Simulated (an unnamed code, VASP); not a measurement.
# SrNbO3: VASP beside the unnamed code

Wanted: the spread between two codes on one cell, functional and k mesh. The cell comes out of the VASP series on this material, whose earlier steps may have relaxed, scaled or displaced it; both programs get it as it stands.

Calculated with the unnamed code; plane waves, with VASP 6.6.1 beside it; relaxation of cell and atoms at r2SCAN with rVV10.

**1. Set-up**

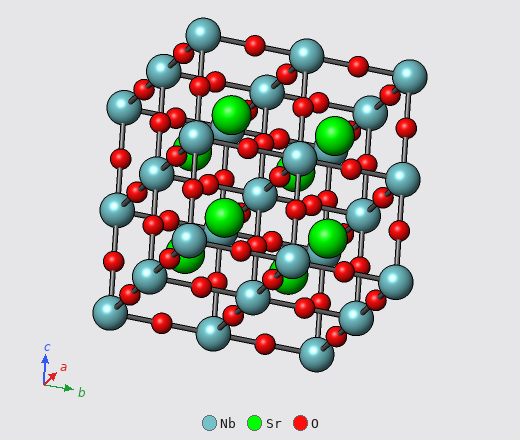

The starting structure, seen from a free direction (niobium teal, strontium green, oxygen red). 2×2×2 cells are drawn. Some periodic images of atoms are drawn too.

Structure file:

```xyz
5
Lattice="4.0287 0.0000 0.0000 0.0000 4.0287 0.0000 0.0000 0.0000 4.0287" Properties=species:S:1:pos:R:3 pbc="T T T"
Nb    0.0000    0.0000    0.0000
Sr    2.0144    2.0144    2.0144
O     2.0144    0.0000    0.0000
O     0.0000    0.0000    2.0144
O     0.0000    2.0144    0.0000
```

**2. VASP: relaxation of cell and atoms, r2SCAN with rVV10**

The relaxed volume is the usual yardstick between codes: its relative difference is about their pressure difference at one cell divided by the bulk modulus.

Lines of VASP's logs that name or quote its potential files are left out.

File INCAR:

```
SYSTEM = SrNbO3
PREC = Accurate
ENCUT = 520
EDIFF = 1E-06
NELM = 100
ISMEAR = 1
SIGMA = 0.15
LREAL = .FALSE.
ALGO = Normal
METAGGA = R2SCAN
LUSE_VDW = .TRUE.
IVDW_NL = 2
BPARAM = 11.95
CPARAM = 0.0093
LASPH = .TRUE.
NBANDS = 26
LORBIT = 11
LWAVE = .FALSE.
LCHARG = .FALSE.
KPAR = 8
IBRION = 2
NSW = 50
ISIF = 3
EDIFFG = -0.006
```

File POSCAR:

```
SrNbO3
1.0
    4.0287358964      0.0000000000      0.0000000000
    0.0000000000      4.0287358964      0.0000000000
    0.0000000000      0.0000000000      4.0287358964
Nb Sr O
1 1 3
Direct
    0.0000000000      0.0000000000      0.0000000000
    0.5000000000      0.5000000000      0.5000000000
    0.5000000000      0.0000000000      0.0000000000
    0.0000000000      0.0000000000      0.5000000000
    0.0000000000      0.5000000000      0.0000000000
```

File KPOINTS:

```
Automatic mesh
0
Gamma
8 8 8
0 0 0
```

The projector-augmented-wave data sets are Nb_sv, Sr_sv and O (PBE family, release 64).

Run with:

```bash
$ mpirun -np 8 vasp_std
```

Numbers of over 12 decimals in the logs are rounded to 6 here.

The program printed:

```text
[banner, memory and clock lines left out]
running    8 mpi-ranks, on    1 nodes
 distrk:  each k-point on    1 cores,    8 groups
 distr:  one band on    1 cores,    1 groups

 POSCAR found type information on POSCAR NbSrO
 POSCAR found :  3 types and       5 ions
|                                                                             |
|           W    W    AA    RRRRR   N    N  II  N    N   GGGG   !!!           |
|           W    W   A  A   R    R  NN   N  II  NN   N  G    G  !!!           |
|           W    W  A    A  R    R  N N  N  II  N N  N  G       !!!           |
|           W WW W  AAAAAA  RRRRR   N  N N  II  N  N N  G  GGG   !            |
|           WW  WW  A    A  R   R   N   NN  II  N   NN  G    G                |
|           W    W  A    A  R    R  N    N  II  N    N   GGGG   !!!           |
|                                                                             |
|     For optimal performance we recommend to set                             |
|       NCORE = 2 up to number-of-cores-per-socket                            |
|     NCORE specifies how many cores store one orbital (NPAR=cpu/NCORE).      |
|     This setting can greatly improve the performance of VASP for DFT.       |
|     The default, NCORE=1 might be grossly inefficient on modern             |
|     multi-core architectures or massively parallel machines. Do your        |
|     Unfortunately you need to use the default for GW and RPA                |
|     calculations (for HF NCORE is supported but not extensively tested      |
|     yet).                                                                   |
|                                                                             |

|                                                                             |
|               ----> ADVICE to this user running VASP <----                  |
|                                                                             |
|     You have switched on vdW-DFT.                                           |
|     This routine was written and supplied by Jiri Klimes. We recommend      |
|     that you carefully read and cite the following publications:            |
|       J. Klimes, D.R. Bowler, A. Michelides                                 |
|          J. Phys.: Cond Matt. 22 022201 (2010)                              |
|       J. Klimes, D.R. Bowler, A. Michelides                                 |
|          Phys. Rev. B. 83, 195131 (2011)                                    |
|     and references therein.                                                 |
|                                                                             |

|                                                                             |
|               ----> ADVICE to this user running VASP <----                  |
|                                                                             |
|     You enforced a specific xc type in the INCAR file but a different       |
|     [... a line on the potential file left out ...]
|     I HOPE YOU KNOW WHAT YOU ARE DOING!                                     |
|                                                                             |

 LDA part: xc-table for (None), standard interpolation
 POSCAR, INCAR and KPOINTS ok, starting setup
 FFT: planning ... GRIDC
 FFT: planning ... GRID_SOFT
 FFT: planning ... GRID
 WAVECAR not read
 entering main loop
       N       E                     dE             d eps       ncg     rms          rms(c)
Total rVV10 correction in eV:      0.8506216    41.1371671
Total rVV10 correction in eV:      0.8506216    41.1371671
Total rVV10 correction in eV:      0.8506216    41.1371671
Total rVV10 correction in eV:      0.8506216    41.1371671
Total rVV10 correction in eV:      0.8506216    41.1371671
Total rVV10 correction in eV:      0.8506216    41.1371671
Total rVV10 correction in eV:      0.8506216    41.1371671
Total rVV10 correction in eV:      0.8506216    41.1371671
DAV:   1     0.325372868265E+03    0.32537E+03   -0.23221E+04  1820   0.160E+03
DAV:   2    -0.669346081194E+02   -0.39231E+03   -0.38545E+03  2300   0.499E+02
DAV:   3    -0.934662719285E+02   -0.26532E+02   -0.26289E+02  3040   0.115E+02
DAV:   4    -0.945936180836E+02   -0.11273E+01   -0.11167E+01  2974   0.190E+01
DAV:   5    -0.946300611921E+02   -0.36443E-01   -0.25866E-01  2758   0.237E+00    0.199E+01
Total rVV10 correction in eV:      0.9037402    41.1371644
Total rVV10 correction in eV:      0.9037402    41.1371644
[...]
Total rVV10 correction in eV:      0.9461427    41.1371648
Total rVV10 correction in eV:      0.9461427    41.1371648
Total rVV10 correction in eV:      0.9461427    41.1371648
Total rVV10 correction in eV:      0.9461427    41.1371648
   1 F= -.72498339E+02 E0= -.72497843E+02  d E =-.724983E+02
 curvature:   0.00 expect dE= 0.000E+00 dE for cont linesearch  0.000E+00
 trial: gam= 0.00000 g(F)=  0.000E+00 g(S)=  0.402E-04 ort = 0.000E+00 (trialstep = 0.100E+01)
 search vector abs. value=  0.402E-04
 bond charge predicted
       N       E                     dE             d eps       ncg     rms          rms(c)
Total rVV10 correction in eV:      0.9460736    41.1371648
Total rVV10 correction in eV:      0.9460736    41.1371648
Total rVV10 correction in eV:      0.9460736    41.1371648
Total rVV10 correction in eV:      0.9460736    41.1371648
[...]
DAV:   5    -0.724983274724E+02    0.16353E-06   -0.15583E-06  1744   0.941E-03
Total rVV10 correction in eV:      0.9467105    41.1371648
Total rVV10 correction in eV:      0.9467105    41.1371648
Total rVV10 correction in eV:      0.9467105    41.1371648
Total rVV10 correction in eV:      0.9467105    41.1371648
Total rVV10 correction in eV:      0.9467105    41.1371648
Total rVV10 correction in eV:      0.9467105    41.1371648
Total rVV10 correction in eV:      0.9467105    41.1371648
Total rVV10 correction in eV:      0.9467105    41.1371648
Total rVV10 correction in eV:      0.9467046    41.1371648
Total rVV10 correction in eV:      0.9467046    41.1371648
Total rVV10 correction in eV:      0.9467046    41.1371648
Total rVV10 correction in eV:      0.9467046    41.1371648
Total rVV10 correction in eV:      0.9467046    41.1371648
Total rVV10 correction in eV:      0.9467046    41.1371648
Total rVV10 correction in eV:      0.9467046    41.1371648
Total rVV10 correction in eV:      0.9467046    41.1371648
   2 F= -.72498327E+02 E0= -.72497830E+02  d E =0.110976E-04
 trial-energy change:    0.000011  1 .order    0.000000   -0.000040    0.000040
 step:   0.3199(harm=  0.4999)  dis= 0.00000  next Energy=   -72.498345 (dE=-0.607E-05)
 bond charge predicted
       N       E                     dE             d eps       ncg     rms          rms(c)
Total rVV10 correction in eV:      0.9467516    41.1371648
Total rVV10 correction in eV:      0.9467516    41.1371648
Total rVV10 correction in eV:      0.9467516    41.1371648
Total rVV10 correction in eV:      0.9467516    41.1371648
Total rVV10 correction in eV:      0.9467516    41.1371648
Total rVV10 correction in eV:      0.9467516    41.1371648
Total rVV10 correction in eV:      0.9467516    41.1371648
Total rVV10 correction in eV:      0.9467516    41.1371648
DAV:   1    -0.724984691829E+02   -0.14155E-03   -0.44142E-03  2148   0.630E-01    0.937E-02
Total rVV10 correction in eV:      0.9464429    41.1371648
Total rVV10 correction in eV:      0.9464429    41.1371648
Total rVV10 correction in eV:      0.9464429    41.1371648
Total rVV10 correction in eV:      0.9464429    41.1371648
Total rVV10 correction in eV:      0.9464429    41.1371648
Total rVV10 correction in eV:      0.9464429    41.1371648
Total rVV10 correction in eV:      0.9464429    41.1371648
Total rVV10 correction in eV:      0.9464429    41.1371648
DAV:   2    -0.724983683741E+02    0.10081E-03   -0.43848E-04  2472   0.159E-01    0.358E-02
Total rVV10 correction in eV:      0.9463492    41.1371648
Total rVV10 correction in eV:      0.9463492    41.1371648
Total rVV10 correction in eV:      0.9463492    41.1371648
Total rVV10 correction in eV:      0.9463492    41.1371648
Total rVV10 correction in eV:      0.9463492    41.1371648
Total rVV10 correction in eV:      0.9463492    41.1371648
Total rVV10 correction in eV:      0.9463492    41.1371648
Total rVV10 correction in eV:      0.9463492    41.1371648
DAV:   3    -0.724983405434E+02    0.27831E-04   -0.61766E-05  2972   0.733E-02    0.110E-02
Total rVV10 correction in eV:      0.9463211    41.1371648
Total rVV10 correction in eV:      0.9463211    41.1371648
Total rVV10 correction in eV:      0.9463211    41.1371648
Total rVV10 correction in eV:      0.9463211    41.1371648
Total rVV10 correction in eV:      0.9463211    41.1371648
Total rVV10 correction in eV:      0.9463211    41.1371648
Total rVV10 correction in eV:      0.9463211    41.1371648
Total rVV10 correction in eV:      0.9463211    41.1371648
DAV:   4    -0.724983403659E+02    0.17756E-06   -0.18610E-05  3120   0.222E-02    0.779E-03
Total rVV10 correction in eV:      0.9463275    41.1371648
Total rVV10 correction in eV:      0.9463275    41.1371648
Total rVV10 correction in eV:      0.9463275    41.1371648
Total rVV10 correction in eV:      0.9463275    41.1371648
Total rVV10 correction in eV:      0.9463275    41.1371648
Total rVV10 correction in eV:      0.9463275    41.1371648
Total rVV10 correction in eV:      0.9463275    41.1371648
Total rVV10 correction in eV:      0.9463275    41.1371648
DAV:   5    -0.724983419609E+02   -0.15950E-05   -0.68436E-07  1270   0.684E-03    0.401E-03
Total rVV10 correction in eV:      0.9463237    41.1371648
Total rVV10 correction in eV:      0.9463237    41.1371648
Total rVV10 correction in eV:      0.9463237    41.1371648
Total rVV10 correction in eV:      0.9463237    41.1371648
Total rVV10 correction in eV:      0.9463237    41.1371648
Total rVV10 correction in eV:      0.9463237    41.1371648
Total rVV10 correction in eV:      0.9463237    41.1371648
Total rVV10 correction in eV:      0.9463237    41.1371648
DAV:   6    -0.724983436512E+02   -0.16903E-05   -0.16494E-06  1786   0.798E-03    0.270E-03
Total rVV10 correction in eV:      0.9463239    41.1371648
Total rVV10 correction in eV:      0.9463239    41.1371648
Total rVV10 correction in eV:      0.9463239    41.1371648
Total rVV10 correction in eV:      0.9463239    41.1371648
Total rVV10 correction in eV:      0.9463239    41.1371648
Total rVV10 correction in eV:      0.9463239    41.1371648
Total rVV10 correction in eV:      0.9463239    41.1371648
Total rVV10 correction in eV:      0.9463239    41.1371648
DAV:   7    -0.724983438816E+02   -0.23039E-06   -0.26869E-07  1034   0.407E-03
Total rVV10 correction in eV:      0.9463220    41.1371648
Total rVV10 correction in eV:      0.9463220    41.1371648
Total rVV10 correction in eV:      0.9463220    41.1371648
Total rVV10 correction in eV:      0.9463220    41.1371648
Total rVV10 correction in eV:      0.9463220    41.1371648
Total rVV10 correction in eV:      0.9463220    41.1371648
Total rVV10 correction in eV:      0.9463220    41.1371648
Total rVV10 correction in eV:      0.9463220    41.1371648
Total rVV10 correction in eV:      0.9463224    41.1371648
Total rVV10 correction in eV:      0.9463224    41.1371648
Total rVV10 correction in eV:      0.9463224    41.1371648
Total rVV10 correction in eV:      0.9463224    41.1371648
Total rVV10 correction in eV:      0.9463224    41.1371648
Total rVV10 correction in eV:      0.9463224    41.1371648
Total rVV10 correction in eV:      0.9463224    41.1371648
Total rVV10 correction in eV:      0.9463224    41.1371648
   3 F= -.72498344E+02 E0= -.72497848E+02  d E =-.531160E-05
 curvature:  -0.22 expect dE=-0.692E-07 dE for cont linesearch -0.692E-07
 trial: gam=-0.08100 g(F)=  0.528E-68 g(S)=  0.318E-06 ort = 0.358E-05 (trialstep = 0.864E+00)
 search vector abs. value=  0.261E-08
 reached required accuracy - stopping structural energy minimisation
```

From OUTCAR (step 2):

```text
ion  position               nearest neighbor table
   1  0.000  0.000  0.000-   3 2.01   4 2.01   5 2.01   4 2.01   5 2.01   3 2.01   2 3.49   2 3.49
                             2 3.49   2 3.49   2 3.49   2 3.49   2 3.49   2 3.49
   2  0.500  0.500  0.500-   3 2.85   4 2.85   5 2.85   3 2.85   5 2.85   3 2.85   4 2.85   3 2.85
                             4 2.85   5 2.85   5 2.85   4 2.85   1 3.49   1 3.49   1 3.49   1 3.49
   3  0.500  0.000  0.000-   1 2.01   1 2.01   2 2.85   2 2.85   2 2.85   2 2.85
   4  0.000  0.000  0.500-   1 2.01   1 2.01   2 2.85   2 2.85   2 2.85   2 2.85
   5  0.000  0.500  0.000-   1 2.01   1 2.01   2 2.85   2 2.85   2 2.85   2 2.85

  LATTYP: Found a simple cubic cell.
 ALAT       =     4.0287358964

 Subroutine GETGRP returns: Found 48 space group operations
 (whereof 48 operations were pure point group operations)

The static configuration has the point symmetry O_h .

 Found     35 irreducible k-points:

   k-points           NKPTS =     35   k-points in BZ     NKDIM =     35   number of bands    NBANDS=     26

   dimension x,y,z NGX =    30 NGY =   30 NGZ =   30
   dimension x,y,z NGXF=    60 NGYF=   60 NGZF=   60

   ENCUT  =  520.0 eV  38.22 Ry    6.18 a.u.   7.49  7.49  7.49*2*pi/ulx,y,z

   NELECT =      41.0000    total number of electrons

 k-points in reciprocal lattice and weights: Automatic mesh
   0.00000000  0.00000000  0.00000000       0.002
   0.12500000  0.00000000  0.00000000       0.012
   0.25000000  0.00000000  0.00000000       0.012
   0.37500000  0.00000000  0.00000000       0.012
   0.50000000  0.00000000  0.00000000       0.006
   0.12500000  0.12500000  0.00000000       0.023
   0.25000000  0.12500000  0.00000000       0.047
   0.37500000  0.12500000  0.00000000       0.047
   0.50000000  0.12500000  0.00000000       0.023
[...]
0.50000000  0.50000000  0.37500000       0.012
   0.50000000  0.50000000  0.50000000       0.002

 average (electrostatic) potential at core
       1 -88.0067       2 -39.2396       3 -72.9260       4 -72.9260       5 -72.9260

 E-fermi :   8.1259

 k-point     1 :       0.0000    0.0000    0.0000
  band No.  band energies     occupation
    ...
     19       3.4442      2.00000
     20       3.4442      2.00000
     21       6.7354      2.00000
     22       6.7354      2.00000
     23       6.7354      2.00000
     24       9.7170     -0.00000
     25       9.7170     -0.00000
     26      10.0005     -0.00000

 k-point     2 :       0.1250    0.0000    0.0000
  band No.  band energies     occupation
    ...
     19       3.3808      2.00000
     20       3.3808      2.00000
     21       6.7741      2.00000
     22       7.1471      2.00000
     23       7.1471      2.00000
     24       9.9474     -0.00000
     25       9.9660     -0.00000
     26      10.3390     -0.00000

 k-point     3 :       0.2500    0.0000    0.0000
  band No.  band energies     occupation
    ...
     19       3.2960      2.00000
     20       3.2960      2.00000
     21       6.8720      2.00000
     22       8.0665      1.61620
     23       8.0665      1.61620
     24      10.5346     -0.00000
     25      10.5670     -0.00000
     26      11.0892     -0.00000

  Total        0.0033141      0.0033141      0.0033141      0.0000000      0.0000000     -0.0000000
  in kB        0.0811737      0.0811737      0.0811737      0.0000000      0.0000000     -0.0000000
  external PRESSURE =       0.0811737 kB  Pullay stress =       0.0000000 kB

  energy-cutoff  :      520.00
  volume of cell :       65.41
      direct lattice vectors                 reciprocal lattice vectors
     4.029199494  0.000000000 -0.000000000     0.248188257  0.000000000  0.000000000
     0.000000000  4.029199494  0.000000000    -0.000000000  0.248188257 -0.000000000
    -0.000000000  0.000000000  4.029199494     0.000000000  0.000000000  0.248188257

 POSITION                                       TOTAL-FORCE (eV/Angst)
 -----------------------------------------------------------------------------------
      0.00000      0.00000      0.00000        -0.000000      0.000000      0.000000
      2.01460      2.01460      2.01460        -0.000000      0.000000      0.000000
      2.01460      0.00000     -0.00000         0.000000     -0.000000      0.000000
     -0.00000      0.00000      2.01460        -0.000000      0.000000      0.000000
      0.00000      2.01460      0.00000         0.000000     -0.000000      0.000000
 -----------------------------------------------------------------------------------
    total drift:                                0.000000     -0.000000      0.000000

  FREE ENERGIE OF THE ION-ELECTRON SYSTEM (eV)
  ---------------------------------------------------
  free  energy   TOTEN  =       -72.4983438816 eV

  energy  without entropy=      -72.4968562057  energy(sigma->0) =      -72.49784799

 reached required accuracy - stopping structural energy minimisation

 total charge
# of ion       s       p       d       tot
------------------------------------------
    1        2.182   6.114   2.198  10.494
    2        1.993   5.865   0.171   8.029
    3        1.566   3.519   0.000   5.085
    4        1.566   3.519   0.000   5.085
    5        1.566   3.519   0.000   5.085
--------------------------------------------------
tot          8.872  22.535   2.369  33.776

[... 3 further parts left out ...]
```

CONTCAR:

```
SrNbO3
   1.00000000000000
     4.0291994940924933    0.0000000000000000   -0.0000000000000000
     0.0000000000000000    4.0291994940924933    0.0000000000000000
    -0.0000000000000000    0.0000000000000000    4.0291994940924933
  Nb              Sr              O
     1     1     3
Direct
     0.0000000000000000    0.0000000000000000    0.0000000000000000
     0.5000000000000000    0.5000000000000000    0.5000000000000000
     0.5000000000000000    0.0000000000000000    0.0000000000000000
     0.0000000000000000    0.0000000000000000    0.5000000000000000
     0.0000000000000000    0.5000000000000000    0.0000000000000000
```

(Part 1 of 2 ends here.)

[Lines on the potential files, build, host, timing and source positions are cut from VASP's logs without a mark.]

[Logs are printed without paths, hosts, clocks, repeated set-up lines and the standing remarks that a program may print on its own settings, such as how far it seeks lower states.]

[Hosts, paths, dates, database ids (printed as entryN), source tags and the programs' standing remarks are cut or masked in the printed files.]
